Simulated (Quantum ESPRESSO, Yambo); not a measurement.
# AlAs (F-43m): G0W0 with Yambo, start to end, part 3 of 3

Aim: the G0W0 gap of AlAs (F-43m) on PBE, step by step.

Quantum ESPRESSO 7.5 and Yambo 5.3.0; PBE and many-body steps on it, plane waves. Known limits of the many-body steps: not at the basis limit; no spin-orbit coupling; coarse k mesh.

So far. Step 3 (Bands along the symmetry lines): The gap is 1.438 eV, as in the run before at this level. Step 4 (Empty states on the mesh, 4×4×4 mesh, 115 bands): On this mesh the gap is 1.438 eV.

### 6. Screening and self-energy, 4×4×4 mesh, 115 bands, screening to 197.3 eV

Now the one-shot GW correction: screening in the RPA, then the self-energy of the levels asked for.

This step: G0W0 on PBE, plane waves, norm-conserving pseudopotentials.

File gw1.in:

```
HF_and_locXC
gw0
dyson
ppa
em1d
rim_cut
RandQpts= 1000000
RandGvec= 1 RL
EXXRLvcs= 100 Ry
VXCRLvcs= 400 Ry
Chimod= "HARTREE"
% BndsRnXp
 1 | 115 |
%
NGsBlkXp= 14.5 Ry
% LongDrXp
 1 | 1 | 1 |
%
% GbndRnge
 1 | 115 |
%
DysSolver= "n"
ExtendOut
PPAPntXp= 27.21138 eV
% QPkrange
 1 | 8 | 10 | 17 |
%
```

The run is started by

```bash
$ OMP_NUM_THREADS=1 mpirun -n 4 yambo -F gw1.in -J gw1 -C gw1 > gw1.log
```

Output:

```text
 Yambo, version 5.3.0

 [02] CORE Variables Setup
 =========================

  [... cell, symmetries and grids as in the set-up ...]

  [02.05] Energies & Occupations
  ==============================

  [X] === General ===
  [X] Electronic Temperature                        :  0.000000  0.000000 [eV K]
  [X] Bosonic    Temperature                        :  0.000000  0.000000 [eV K]
  [X] Finite Temperature mode                       : no
  [X] El. density                                   :  0.57332E+24 [cm-3]
  [X] Fermi Level                                   :  6.999082 [eV]

  [X] === Gaps and Widths ===
  [X] Conduction Band Min                           :  1.438227 [eV]
  [X] Valence Band Max                              :  0.000000 [eV]
  [X] Filled Bands                                  :  13
  [X] Empty Bands                                   :   14  115
  [X] Direct Gap                                    :  2.050208 [eV]
  [X] Direct Gap localized at k                     :  1
  [X] Indirect Gap                                  :  1.438227 [eV]
  [X] Indirect Gap between kpts                     :   1   7
  [X] Last valence band width                       :  2.822586 [eV]
  [X] 1st conduction band width                     :  2.893526 [eV]

 [03] Transferred momenta grid and indexing
 ==========================================

 IBZ Q-points                                      :   8
 BZ  Q-points                                      :   64

 K/Q-points units:
 rlu = crystal or reduced units; cc = cartesian coordinates; iku = interal k-units

 Q [1]          [rlu]:  0.000000  0.000000  0.000000
 Q [2]          [rlu]:  0.81056E-17  0.81056E-17  0.25000
 Q [3]          [rlu]: -0.16211E-16 -0.16211E-16 -0.50000
 Q [4]          [rlu]: -0.97223E-17  0.25000      0.25000
 Q [5]          [rlu]:  0.15221E-16  0.25000      0.50000
 Q [6]          [rlu]: -0.71722E-16  0.25000     -0.25000
 Q [7]          [rlu]:  0.19445E-16 -0.50000     -0.50000
 Q [8]          [rlu]:  0.250000 -0.500000 -0.250000

 [04] Coloumb potential Random Integration (RIM)
 ===============================================

  [04.01] RIM initialization
  ==========================

  * Diagonal components only detected *

  8 x (sBL volume)        :  0.101316 [a.u.]
  sBZ random points       :  1000000
  Points outside the sBZ  :   7968281
  RL volume               :  0.810531 [a.u.]
  Integrated volume       :  0.813757 [a.u.]

  [04.02] RIM integrals
  =====================

  Gamma point sphere radius             :  0.084562 [a.u.]
  Points outside the sphere             :   800476
  [Int_sBZ(q=0) 1/q^2]*(Vol_sBZ)^(-1/3) =:  7.776341
                                 should be <:  7.795600

  Summary of Coulomb integrals for non-metallic bands |Q|[au] RIM/Bare

  Q [1] 0.100000E-4 0.997530 * Q [2] 0.254334 1.068862
  Q [4] 0.293679 1.067204 * Q [6] 0.415325 1.029264
  Q [5] 0.487012 1.022872 * Q [3] 0.508667 1.020326
  Q [7] 0.587358 1.017560 * Q [8] 0.656687 1.014592

 [05] Dipoles
 ============

  [05.01] Setup: observables and procedures
  =========================================

 [06] Dynamic Dielectric Matrix (PPA)
 ====================================

 [WR./gw1//ndb.pp]---------------------------------------------------------------
  Brillouin Zone Q/K grids (IBZ/BZ)                :    8   64    8   64
  RL vectors                                       :   6183 [WF]
  Coulomb cutoff potential                         : none
  Electronic Temperature                           :  0.000000 [K]
  Bosonic    Temperature                           :  0.000000 [K]
  PPA    diel. fun.  energies                      : Perdew, Burke & Ernzerhof(X)+Perdew, Burke & Ernzerhof(C)
  wavefunctions                                    : Perdew, Burke & Ernzerhof(X)+Perdew, Burke & Ernzerhof(C)
  Global Gauge                                     : length
  X matrix size                                    :  307
  X band range                                     :    1  115
  X e/h energy range                               : -1.000000 -1.000000 [eV]
  X Time ordering                                  : R
  X Hxc Kernel                                     : HARTREE
  X Drude frequency                                :  0.000000  0.000000
  X poles                                          :  100.0000 [o/o]
  RL vectors in the sum                            :   6183
  [r,Vnl] included                                 : yes
  Field direction                                  :  0.577350E-5  0.577350E-5  0.577350E-5
  BZ energy Double Grid                            : no
  BZ energy DbGd points                            : 0
  BZ Q point size factor                           : -1.000000
  X Optical Averaged directions                    : none

 [07] Local Exchange-Correlation + Non-Local Fock
 ================================================

 [VXC] Plane waves :   41151
 [EXS] Plane waves :   5161

 QP @ state[ 1 ] K range:   1   8
 QP @ state[ 1 ] b range:  10  17

 [xc] Functional : Perdew, Burke & Ernzerhof(X)+Perdew, Burke & Ernzerhof(C)
 [xc] LIBXC used to calculate xc functional
  PP Number of Atomic Species                      :  2
  NLCC RL compoments                               :   41151
  PP Number of Atomic Species                      :  2
  NLCC RL compoments                               :   41151

 [xc] E_xc :  -24.76065 [Ha]
      E_xc :  -49.52129 [Ry]

  Local XC kind (lXC) : Perdew, Burke & Ernzerhof(X)+Perdew, Burke & Ernzerhof(C)
  Non-Local XC kind (nlXC) : Hartree-Fock

  Corrections @ K [1] :  [eV]
 <10|nlXC|10> = -19.87208  0.10114E-16 <10|lXC|10> = -12.73752  0.18882E-15
 <11|nlXC|11> = -14.93168 -0.38161E-17 <11|lXC|11> = -13.05898  0.37763E-15
 <12|nlXC|12> = -14.93158 -0.24761E-18 <12|lXC|12> = -13.05898  0.18882E-15
 <13|nlXC|13> = -14.93178 -0.24356E-16 <13|lXC|13> = -13.05898  0.37763E-15
 <14|nlXC|14> = -7.748136 -0.13915E-17 <14|lXC|14> = -11.86046  0.37763E-15
 <15|nlXC|15> = -5.132289 -0.44413E-17 <15|lXC|15> = -9.566490  0.23602E-16
 <16|nlXC|16> = -5.132657  0.37941E-17 <16|lXC|16> = -9.566491 -0.94408E-16
 <17|nlXC|17> = -5.132535  0.60906E-18 <17|lXC|17> = -9.566490  0.28323E-15

  Corrections @ K [2] :  [eV]
 <10|nlXC|10> = -19.97136 -0.26766E-16 <10|lXC|10> = -13.08434  0.000000
 <11|nlXC|11> = -14.51209  0.81938E-17 <11|lXC|11> = -11.47540  0.47204E-16
[...]
Corrections @ K [3] :  [eV]
[...]
Corrections @ K [4] :  [eV]
[...]
Corrections @ K [5] :  [eV]
[...]
[... 2 further k-points ...]
  Corrections @ K [8] :  [eV]
[...]
<13|nlXC|13> = -13.47096  0.56751E-17 <13|lXC|13> = -10.72528  0.17702E-16
 <14|nlXC|14> = -5.723561 -0.33018E-17 <14|lXC|14> = -9.908976 -0.94408E-16
 <15|nlXC|15> = -6.311075  0.15695E-17 <15|lXC|15> = -11.30003 -0.16521E-15
 <16|nlXC|16> = -4.566868 -0.27892E-17 <16|lXC|16> = -9.571629  0.47204E-16
 <17|nlXC|17> = -4.560675  0.70991E-18 <17|lXC|17> = -9.158547  0.70806E-16

  [07.01] Hartree-Fock occupations report
  =======================================

  [Hartree-Fock] === General ===
  [Hartree-Fock] Electronic Temperature             :  0.000000  0.000000 [eV K]
  [Hartree-Fock] Bosonic    Temperature             :  0.000000  0.000000 [eV K]
  [Hartree-Fock] Finite Temperature mode            : no
  [Hartree-Fock] El. density                        :  0.57332E+24 [cm-3]
  [Hartree-Fock] Fermi Level                        :  6.999082 [eV]

  [Hartree-Fock] === Gaps and Widths ===
  [Hartree-Fock] Conduction Band Min                :  5.059101 [eV]
  [Hartree-Fock] Valence Band Max                   : -1.872801 [eV]
  [Hartree-Fock] Filled Bands                       :  13
  [Hartree-Fock] Empty Bands                        :   14  115
  [Hartree-Fock] Direct Gap                         :  8.035338 [eV]
  [Hartree-Fock] Direct Gap localized at k          :  1
  [Hartree-Fock] Indirect Gap                       :  6.931902 [eV]
  [Hartree-Fock] Indirect Gap between kpts          :   1   7
  [Hartree-Fock] Last valence band width            :  3.695468 [eV]
  [Hartree-Fock] 1st conduction band width          :  3.458067 [eV]

 [08] Dyson equation: Newton solver
 ==================================

  [08.01] G0W0 (W PPA)
  ====================

  [  GW  ] Bands range     :    1  115
  [GW/PPA] G damping       :  0.100000 [eV]

  QP @ state[ 1 ] K range:   1   8
  QP @ state[ 1 ] b range:  10  17

   Sc/G bands                                       :    1  115
   Sc/G damping                                     :  0.100000 ev
   Sc bands terminator                              : no
   Sx RL components                                 :   5161

   QP @ state[ 1 ] K range                          :   1   8
   QP @ state[ 1 ] b range                          :  10  17
   GF energies kind                                 : Perdew, Burke & Ernzerhof(X)+Perdew, Burke & Ernzerhof(C)
   GF WF`s kind                                     : Perdew, Burke & Ernzerhof(X)+Perdew, Burke & Ernzerhof(C)
   Xs energies kind                                 : Perdew, Burke & Ernzerhof(X)+Perdew, Burke & Ernzerhof(C)
   Xs WF`s kind                                     : Perdew, Burke & Ernzerhof(X)+Perdew, Burke & Ernzerhof(C)

 [11] Game Over & Game summary
```

Numbers from this step:

```yaml
g0w0_gap_on_the_mesh: 1.957 eV
starting_gap_on_the_mesh: 1.438 eV
k_of_the_valence_top: 0, 0, 0
k_of_the_conduction_bottom: 0, -0.5, -0.5
least_direct_g0w0_gap_on_the_computed_points: 2.821 eV
z_at_the_valence_top: 0.7874
z_at_the_conduction_bottom: 0.8042
```

The gap on the mesh goes from 1.44 eV to 1.96 eV, a correction of +0.52 eV.

Limits: finite bands, cutoff and mesh; no spin-orbit coupling; coarse k mesh. v1 is the top filled band, c1 the lowest empty one. Levels before and after the correction, in eV, zero at the valence-band top of each column:

```
           conduction bottom  valence top
Kohn-Sham               1.44         0.00
     G0W0               1.96         0.00
```

```
                         level  energy (eV)
Kohn-Sham              Γ v3-v1        0.000
Kohn-Sham                 Γ c1        2.050
Kohn-Sham              Γ c2-c3        4.292
Kohn-Sham     (0 -0.5 -0.5) v3       -5.426
Kohn-Sham  (0 -0.5 -0.5) v2-v1       -2.173
Kohn-Sham     (0 -0.5 -0.5) c1        1.438
Kohn-Sham     (0 -0.5 -0.5) c2        2.301
Kohn-Sham     (0 -0.5 -0.5) c3       10.325
     G0W0              Γ v3-v1        0.000
     G0W0                 Γ c1        2.821
     G0W0              Γ c2-c3        4.973
     G0W0     (0 -0.5 -0.5) v3       -5.725
     G0W0  (0 -0.5 -0.5) v2-v1       -2.372
     G0W0     (0 -0.5 -0.5) c1        1.957
     G0W0     (0 -0.5 -0.5) c2        2.947
     G0W0     (0 -0.5 -0.5) c3       11.012
```

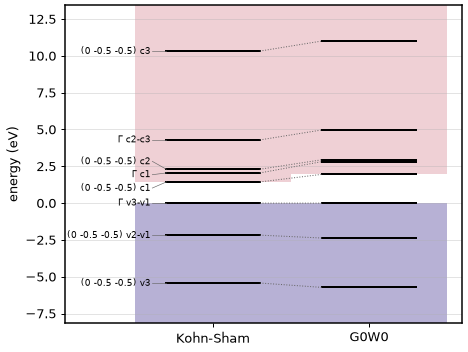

Levels before and after the correction. Shaded: valence and conduction bands.

### 7. Where the time went

Times are wall times on the hardware named with each run, good to a factor of about two.

```
                          step     time  memory (GiB)
                  ground state    8.2 s           0.3
bands along the symmetry lines    6.9 s          0.25
      empty states on the mesh     11 s          0.41
```

### 8. Outcome

```yaml
pbe_gap: 1.44 eV, indirect
g0w0_gap_on_the_mesh: 1.96 eV
gw_settings: 4×4×4 mesh, 115 bands, screening to 197.3 eV, Godby-Needs plasmon pole
known_limits: not at the basis limit; no spin-orbit coupling; coarse k mesh
```

G0W0 moves the gap on the mesh from 1.44 eV to 1.96 eV (+0.52 eV), with Z of 0.79 and 0.80 at the edges. The dearest step here is «screening and self-energy». Against experiment, by G0W0@PBE: the direct gap of 2.82 eV lies −0.20 eV from the measured 3.018 eV (direct, 300 K, quoted 2023). An exciton line or allowed optical edge lies below the quasiparticle gap by the binding energy; a forbidden edge can push the onset above it. The calculation has static nuclei and no excitons; a measured gap holds zero-point and thermal motion, which mostly lowers it. Bands and cutoff are finite, so the gap is not at the basis limit. The miss can reach some tenths of an eV and take either sign; the mesh is an error of its own. The 4×4×4 mesh is coarse for this cell, which bears on the long-range parts of exchange and screening. The many-body steps are scalar-relativistic: spin-orbit coupling is not in them.

[Paths, hosts, dates, memory and timing lines, banners, echoed tables and standing remarks are left out of the program output.]

[Logs are printed without paths, hosts, clocks, repeated set-up lines and the standing remarks that a program may print on its own settings, such as how far it seeks lower states.]

[Runs of the session that timed out or met a known fault of the program may be left out.]

[Hosts, paths, dates, database ids (printed as entryN), source tags and the programs' standing remarks are cut or masked in the printed files.]
